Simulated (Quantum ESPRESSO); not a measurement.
# Monolayer TlF: surface electronic structure, part 6 of 11

Wanted: the bands by layer, the work function or ionisation potential, and valence spectra of monolayer TlF.

Quantum ESPRESSO 7.5; DFT, PBE, plane waves, ultrasoft GBRV pseudopotentials, scalar-relativistic (the session's first sound run).

So far. Step 2 (The crystal that the slab is cut from): At this level the gap is 1.94 eV on the k-mesh of the self-consistent run, which can miss the band edges.

## Step 8: With spin–orbit coupling: self-consistent run

This step: DFT, PBE, plane waves, norm-conserving PseudoDojo pseudopotentials, with spin-orbit coupling (Quantum ESPRESSO 7.5).

Spin–orbit coupling splits and shifts levels of heavy atoms, so the bands are solved again with spinors.

Contents of scf.in:

```
&control
  calculation = 'scf'
  prefix = 'pes'
  outdir = './tmp'
  pseudo_dir = './pp'
  tprnfor = .true.
/
&system
  ibrav = 0
  nat = 2
  ntyp = 2
  ecutwfc = 84.0
  ecutrho = 336.0
  occupations = 'smearing'
  nbnd = 36
  smearing = 'fd'
  degauss = 0.00147
  noncolin = .true.
  lspinorb = .true.
/
&electrons
  conv_thr = 2e-09
  mixing_beta = 0.3
  electron_maxstep = 120
  mixing_mode = 'local-TF'
/
ATOMIC_SPECIES
Tl 204.3800 Tl.upf
F 18.9984 F.upf
CELL_PARAMETERS angstrom
 3.775825430 -0.000000000 0.000000000
 -0.222641550 3.769255500 0.000000000
 0.000000000 0.000000000 14.999998930
ATOMIC_POSITIONS crystal
Tl 0.500000000 0.500000000 0.500000050
F 0.000000000 0.000000000 0.500000050
K_POINTS automatic
8 8 1 0 0 0
```

On the command line:

```sh
$ OMP_NUM_THREADS=1 mpirun -n 8 pw.x -nk 8 -in scf.in > scf.out
```

Output:

```text
[banner, memory and clock lines left out]
Program PWSCF v.7.5 starts

          URL

     Message from routine setup:
     using ibrav=0 with symmetry is DISCOURAGED, use correct ibrav instead

     G-vector sticks info

     bravais-lattice index     =            0
     lattice parameter (alat)  =       7.1353  a.u.
     unit-cell volume          =    1440.6395 (a.u.)^3
     number of atoms/cell      =            2
     number of atomic types    =            2
     number of electrons       =        20.00
     number of Kohn-Sham states=           36
     kinetic-energy cutoff     =      84.0000  Ry
     charge density cutoff     =     336.0000  Ry
     scf convergence threshold =      2.0E-09
     mixing beta               =       0.3000
     number of iterations used =            8  local-TF  mixing
     Exchange-correlation= PBE
                           (   1   4   3   4   0   0   0)
     Non magnetic calculation with spin-orbit

     celldm(1)=   7.135276  celldm(2)=   0.000000  celldm(3)=   0.000000
     celldm(4)=   0.000000  celldm(5)=   0.000000  celldm(6)=   0.000000

     crystal axes: (cart. coord. in units of alat)
               a(1) = (   1.000000  -0.000000   0.000000 )
               a(2) = (  -0.058965   0.998260   0.000000 )
               a(3) = (   0.000000   0.000000   3.972641 )

     reciprocal axes: (cart. coord. in units 2 pi/alat)
               b(1) = (  1.000000  0.059068 -0.000000 )
               b(2) = (  0.000000  1.001743 -0.000000 )
               b(3) = ( -0.000000 -0.000000  0.251722 )

     PseudoPot. # 1 for Tl read from file:
     ./pp/Tl.upf
     Pseudo is Norm-conserving + core correction, Zval = 13.0
     Generated using ONCVPSP code by D. R. Hamann
     Using radial grid of 2130 points, 10 beta functions with:
                l(1) =   0
                l(2) =   0
                l(3) =   1
                l(4) =   1
                l(5) =   1
                l(6) =   1
                l(7) =   2
                l(8) =   2
                l(9) =   2
               l(10) =   2

     PseudoPot. # 2 for F  read from file:
     ./pp/F.upf
     Pseudo is Norm-conserving + core correction, Zval =  7.0
     Generated using ONCVPSP code by D. R. Hamann
     Using radial grid of  832 points,  8 beta functions with:
                l(1) =   0
                l(2) =   0
                l(3) =   1
                l(4) =   1
                l(5) =   1
                l(6) =   1
                l(7) =   2
                l(8) =   2

     atomic species   valence    mass     pseudopotential
     Tl               13.00   204.38000     Tl( 1.00)
     F                 7.00    18.99840     F ( 1.00)

      4 Sym. Ops., with inversion, found

   Cartesian axes

     site n.     atom                  positions (alat units)
         1        Tl     tau(   1) = (   0.4705175   0.4991300   1.9863207  )
         2        F      tau(   2) = (   0.0000000   0.0000000   1.9863207  )

     number of k points=    34  Fermi-Dirac smearing, width (Ry)=  0.0015
                       cart. coord. in units 2pi/alat
        k(    1) = (   0.0000000   0.0000000   0.0000000), wk =   0.0156250
        k(    2) = (   0.0000000   0.1252179   0.0000000), wk =   0.0312500
        k(    3) = (   0.0000000   0.2504358   0.0000000), wk =   0.0312500
        k(    4) = (   0.0000000   0.3756536   0.0000000), wk =   0.0312500
        k(    5) = (   0.0000000  -0.5008715   0.0000000), wk =   0.0156250
        k(    6) = (   0.1250000   0.0073835   0.0000000), wk =   0.0312500
        k(    7) = (   0.1250000   0.1326014   0.0000000), wk =   0.0312500
        k(    8) = (   0.1250000   0.2578192   0.0000000), wk =   0.0312500
        k(    9) = (   0.1250000   0.3830371   0.0000000), wk =   0.0312500
        k(   10) = (   0.1250000  -0.4934880   0.0000000), wk =   0.0312500
        k(   11) = (   0.1250000  -0.3682702   0.0000000), wk =   0.0312500
        k(   12) = (   0.1250000  -0.2430523   0.0000000), wk =   0.0312500
        k(   13) = (   0.1250000  -0.1178344   0.0000000), wk =   0.0312500
        k(   14) = (   0.2500000   0.0147669   0.0000000), wk =   0.0312500
        k(   15) = (   0.2500000   0.1399848   0.0000000), wk =   0.0312500
        k(   16) = (   0.2500000   0.2652027   0.0000000), wk =   0.0312500
[...]
k(   27) = (   0.3750000  -0.3535032   0.0000000), wk =   0.0312500
        k(   28) = (   0.3750000  -0.2282853   0.0000000), wk =   0.0312500
        k(   29) = (   0.3750000  -0.1030675   0.0000000), wk =   0.0312500
        k(   30) = (  -0.5000000  -0.0295339   0.0000000), wk =   0.0156250
        k(   31) = (  -0.5000000   0.0956840   0.0000000), wk =   0.0312500
        k(   32) = (  -0.5000000   0.2209019   0.0000000), wk =   0.0312500
        k(   33) = (  -0.5000000   0.3461197   0.0000000), wk =   0.0312500
        k(   34) = (  -0.5000000  -0.5304054   0.0000000), wk =   0.0156250

     Dense  grid:   149843 G-vectors     FFT dimensions: (  45,  45, 180)

     Initial potential from superposition of free atoms

     starting charge      19.9944, renormalised to      20.0000

     negative rho (up, down):  1.388E-05 0.000E+00
     Starting wfcs are   26 randomized atomic wfcs +   10 random wfcs

     per-process dynamical memory:   274.3 Mb

     Self-consistent Calculation

     iteration #  1     ecut=    84.00 Ry     beta= 0.30
     Davidson diagonalization with overlap
     ethr =  1.00E-02,  avg # of iterations =  8.9

     total energy              =    -170.73712406 Ry
     estimated scf accuracy    <       0.35124492 Ry

     iteration #  2     ecut=    84.00 Ry     beta= 0.30
     Davidson diagonalization with overlap
     ethr =  1.76E-03,  avg # of iterations =  1.0

     total energy              =    -170.66407596 Ry
     estimated scf accuracy    <       0.17101819 Ry

     iteration #  3     ecut=    84.00 Ry     beta= 0.30
     Davidson diagonalization with overlap
     ethr =  8.55E-04,  avg # of iterations =  2.1

     total energy              =    -170.68853270 Ry
     estimated scf accuracy    <       0.02046214 Ry

     iteration #  4     ecut=    84.00 Ry     beta= 0.30
     Davidson diagonalization with overlap
     ethr =  1.02E-04,  avg # of iterations =  6.7

     total energy              =    -170.67577306 Ry
     estimated scf accuracy    <       0.02890628 Ry

     iteration #  5     ecut=    84.00 Ry     beta= 0.30
     Davidson diagonalization with overlap
     ethr =  1.02E-04,  avg # of iterations =  2.4

     negative rho (up, down):  2.479E-03 0.000E+00

[...]
Davidson diagonalization with overlap
     ethr =  1.77E-06,  avg # of iterations =  5.2

     negative rho (up, down):  3.296E-05 0.000E+00

     total energy              =    -170.68572382 Ry
     estimated scf accuracy    <       0.00000069 Ry

     iteration # 14     ecut=    84.00 Ry     beta= 0.30
     Davidson diagonalization with overlap
     ethr =  3.44E-09,  avg # of iterations =  2.7

     negative rho (up, down):  3.959E-05 0.000E+00

     total energy              =    -170.68572439 Ry
     estimated scf accuracy    <       0.00000027 Ry

     iteration # 15     ecut=    84.00 Ry     beta= 0.30
     Davidson diagonalization with overlap
     ethr =  1.36E-09,  avg # of iterations =  2.0

     negative rho (up, down):  9.888E-08 0.000E+00

     total energy              =    -170.68572436 Ry
     estimated scf accuracy    <       0.00000004 Ry

     iteration # 16     ecut=    84.00 Ry     beta= 0.30
     Davidson diagonalization with overlap
     ethr =  1.89E-10,  avg # of iterations =  3.6

     negative rho (up, down):  1.520E-06 0.000E+00

     total energy              =    -170.68572432 Ry
     estimated scf accuracy    <       0.00000012 Ry

     iteration # 17     ecut=    84.00 Ry     beta= 0.30
     Davidson diagonalization with overlap
     ethr =  1.89E-10,  avg # of iterations =  2.3

     End of self-consistent calculation

          k = 0.0000 0.0000 0.0000 ( 18815 PWs)   bands (ev):

   -23.4843 -23.4843 -13.6467 -13.6467 -13.5283 -13.5283 -11.4771 -11.4771
   -11.4380 -11.4380 -11.2670 -11.2670  -6.7853  -6.7853  -5.4428  -5.4428
    -5.1688  -5.1688  -5.1439  -5.1439  -0.1051  -0.1051   1.8186   1.8186
     2.9255   2.9255   3.0534   3.0534   5.0869   5.0869   6.0655   6.0655
     6.1702   6.1702   6.8579   6.8579

          k = 0.0000 0.1252 0.0000 ( 18736 PWs)   bands (ev):

   -23.4762 -23.4762 -13.6503 -13.6503 -13.5293 -13.5293 -11.4833 -11.4833
   -11.4336 -11.4336 -11.2889 -11.2889  -7.0339  -7.0339  -5.2332  -5.2332
    -5.0987  -5.0987  -4.8991  -4.8991  -0.0290  -0.0290   1.9748   1.9748
     3.0422   3.0422   3.1980   3.1980   4.4432   4.4432   5.8751   5.8751
     6.2948   6.2948   6.4890   6.4890

          k = 0.0000 0.2504 0.0000 ( 18767 PWs)   bands (ev):

   -23.4565 -23.4565 -13.6605 -13.6605 -13.5326 -13.5326 -11.5037 -11.5037
   -11.4251 -11.4251 -11.3320 -11.3320  -7.3980  -7.3980  -5.0114  -5.0114
    -4.9874  -4.9874  -4.1232  -4.1232   0.1688   0.1688   2.2714   2.2714
     2.7620   2.7620   3.5246   3.5246   3.8226   3.8226   5.7077   5.7077
     6.2092   6.2092   6.8806   6.8806

          k = 0.0000 0.3757 0.0000 ( 18746 PWs)   bands (ev):

   -23.4367 -23.4367 -13.6723 -13.6723 -13.5374 -13.5374 -11.5317 -11.5317
   -11.4322 -11.4322 -11.3487 -11.3487  -7.6315  -7.6315  -4.8777  -4.8777
    -4.8132  -4.8132  -3.2453  -3.2453   0.2748   0.2748   1.2067   1.2067
     3.3508   3.3509   4.0149   4.0149   4.5752   4.5752   5.4587   5.4588
     5.5986   5.5987   6.0678   6.0678

          k = 0.0000-0.5009 0.0000 ( 18712 PWs)   bands (ev):

[...]
5.6358   5.6358   5.6491   5.6491

          k = 0.1250 0.0074 0.0000 ( 18736 PWs)   bands (ev):

[...]
6.2948   6.2948   6.4890   6.4890

          k = 0.1250 0.1326 0.0000 ( 18747 PWs)   bands (ev):

[...]
6.0975   6.0975   6.6752   6.6752

          k = 0.1250 0.2578 0.0000 ( 18751 PWs)   bands (ev):

[...]
6.1667   6.1668   7.1476   7.1477

          k = 0.1250 0.3830 0.0000 ( 18750 PWs)   bands (ev):

[...]
5.5700   5.5700   6.0867   6.0867

          k = 0.1250-0.4935 0.0000 ( 18715 PWs)   bands (ev):

[...]
5.5945   5.5945   5.8387   5.8387

          k = 0.1250-0.3683 0.0000 ( 18753 PWs)   bands (ev):

[...]
5.6267   5.6267   6.3002   6.3002

          k = 0.1250-0.2431 0.0000 ( 18765 PWs)   bands (ev):

[...]
6.2001   6.2001   7.0525   7.0525

          k = 0.1250-0.1178 0.0000 ( 18747 PWs)   bands (ev):

[...]
6.1005   6.1005   6.6031   6.6031

          k = 0.2500 0.0148 0.0000 ( 18767 PWs)   bands (ev):

[...]
6.2092   6.2092   6.8806   6.8806

          k = 0.2500 0.1400 0.0000 ( 18751 PWs)   bands (ev):

[...]
6.1667   6.1668   7.1476   7.1476

          k = 0.2500 0.2652 0.0000 ( 18724 PWs)   bands (ev):

[...]
6.4778   6.4778   7.0371   7.0371

          k = 0.2500 0.3904 0.0000 ( 18703 PWs)   bands (ev):

[...]
k = 0.2500-0.4861 0.0000 ( 18702 PWs)   bands (ev):

[...]
k = 0.2500-0.3609 0.0000 ( 18714 PWs)   bands (ev):

[...]
k = 0.2500-0.2357 0.0000 ( 18775 PWs)   bands (ev):

[...]
k = 0.2500-0.1105 0.0000 ( 18765 PWs)   bands (ev):

[...]
k = 0.3750 0.0222 0.0000 ( 18746 PWs)   bands (ev):

[...]
k = 0.3750 0.1474 0.0000 ( 18750 PWs)   bands (ev):

[...]
k = 0.3750 0.2726 0.0000 ( 18703 PWs)   bands (ev):

[...]
k = 0.3750 0.3978 0.0000 ( 18674 PWs)   bands (ev):

[...]
k = 0.3750-0.4787 0.0000 ( 18676 PWs)   bands (ev):

[...]
k = 0.3750-0.3535 0.0000 ( 18707 PWs)   bands (ev):

[...]
6.6153   6.6153   6.7839   6.7839

          k = 0.3750-0.2283 0.0000 ( 18714 PWs)   bands (ev):

[...]
6.0664   6.0664   6.8332   6.8332

          k = 0.3750-0.1031 0.0000 ( 18753 PWs)   bands (ev):

[...]
5.6267   5.6267   6.3002   6.3002

          k =-0.5000-0.0295 0.0000 ( 18712 PWs)   bands (ev):

[...]
5.6358   5.6358   5.6491   5.6491

          k =-0.5000 0.0957 0.0000 ( 18715 PWs)   bands (ev):

[...]
5.5944   5.5945   5.8387   5.8387

          k =-0.5000 0.2209 0.0000 ( 18702 PWs)   bands (ev):

[...]
6.0005   6.0005   6.2509   6.2510

          k =-0.5000 0.3461 0.0000 ( 18676 PWs)   bands (ev):

   -23.4322 -23.4322 -13.6615 -13.6615 -13.4363 -13.4363 -11.4822 -11.4822
   -11.4071 -11.4071 -11.1632 -11.1632  -6.5700  -6.5700  -5.8174  -5.8174
    -4.8300  -4.8300  -4.4496  -4.4496   1.3230   1.3230   2.4025   2.4025
     3.1448   3.1449   5.4078   5.4078   5.7236   5.7236   6.1941   6.1941
     6.3803   6.3803   6.8810   6.8810

          k =-0.5000-0.5304 0.0000 ( 18658 PWs)   bands (ev):

   -23.4329 -23.4329 -13.6597 -13.6597 -13.4183 -13.4183 -11.4766 -11.4766
   -11.3996 -11.3996 -11.1249 -11.1249  -6.0757  -6.0757  -5.9014  -5.9014
    -5.1274  -5.1274  -4.8296  -4.8296   1.5151   1.5151   2.6502   2.6502
     3.1600   3.1600   5.7443   5.7443   6.3328   6.3328   6.4288   6.4289
     6.9067   6.9072   7.0212   7.0382

     the Fermi energy is    -2.1042 ev

!    total energy              =    -170.68572434 Ry
     estimated scf accuracy    <          8.1E-10 Ry
     smearing contrib. (-TS)   =      -0.00000000 Ry
     internal energy E=F+TS    =    -170.68572434 Ry

     The total energy is F=E-TS. E is the sum of the following terms:
     one-electron contribution =    -406.82007134 Ry
     hartree contribution      =     212.11797335 Ry
     xc contribution           =     -49.17271730 Ry
     ewald contribution        =      73.18909095 Ry

     convergence has been achieved in  17 iterations

     Forces acting on atoms (cartesian axes, Ry/au):

     atom    1 type  1   force =     0.00000000    0.00000000    0.00000000
     atom    2 type  2   force =     0.00000000    0.00000000    0.00000000

     Total force =     0.000000     Total SCF correction =     0.000000

     XML data file, charge density, pseudopotentials, collected wavefunctions

                                        0.00s GPU  (     358 calls)
```

The job ended after 7.2 min (8 MPI ranks of Arm Neoverse N1, shared host; 57 min of CPU time).

This step gave:

```yaml
free_energy: -2322.2976 eV
fermi_energy: -2.104 eV
gap_on_the_k_mesh: 2.646 eV
```

## Step 9: With spin–orbit coupling: planar potential

pp.x writes the bare plus Hartree potential and average.x takes its planar mean, whose flat part in the vacuum is the vacuum level.

Contents of pp.in:

```
&inputpp
  prefix = 'pes'
  outdir = './tmp'
  filplot = 'v.dat'
  plot_num = 11
/
```

Contents of average.in:

```
1
v.dat
1.0
400
3
3.779
```

On the command line:

```sh
$ OMP_NUM_THREADS=1 pp.x -in pp.in > pp.out
$ OMP_NUM_THREADS=1 average.x < average.in > average.out
```

Output:

```text
[banner, memory and clock lines left out]
Program POST-PROC v.7.5 starts

          URL

     ./tmp/pes.save/

     IMPORTANT: XC functional enforced from input :
     Exchange-correlation= PBE
                           (   1   4   3   4   0   0   0)
     Any further DFT definition will be discarded
     Please, verify this is what you really want

     G-vector sticks info

     Calling punch_plot, plot_num =  11
     Writing data to file  v.dat
     Message from routine chdens:
     namelist plot not found or invalid, exiting
```

Elapsed: 2.2 s, on 1 MPI rank.

Numbers from this step:

| Item | Value |
| --- | --- |
| ionisation potential, upper face | 4.904 eV |
| upper vacuum level less the lowest empty level (Kohn–Sham affinity) | 2.259 eV |
| ionisation potential, lower face | 4.904 eV |

From the valence-band maximum. The planar mean, electrostatic potential by z:

```
z (Å)  planar mean, electrostatic potential (eV)
    0                                       4.90
    2                                       4.90
    4                                       4.90
    6                                       4.45
    8                                      -3.84
   10                                       4.88
   12                                       4.90
   14                                       4.90
```

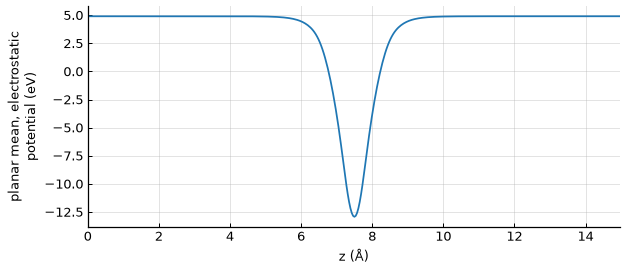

Planar mean, electrostatic potential, plotted against z.

[end of part 6 of 11]

[Logs are printed without paths, hosts, clocks, repeated set-up lines and the standing remarks that a program may print on its own settings, such as how far it seeks lower states.]

[Hosts, paths, dates, database ids (printed as entryN), source tags and the programs' standing remarks are cut or masked in the printed files.]

[Maps of the electrostatic potential energy from the unnamed code leave out the sawtooth potential of an applied field or a dipole correction, so their vacuum need not be flat; work functions include it.]
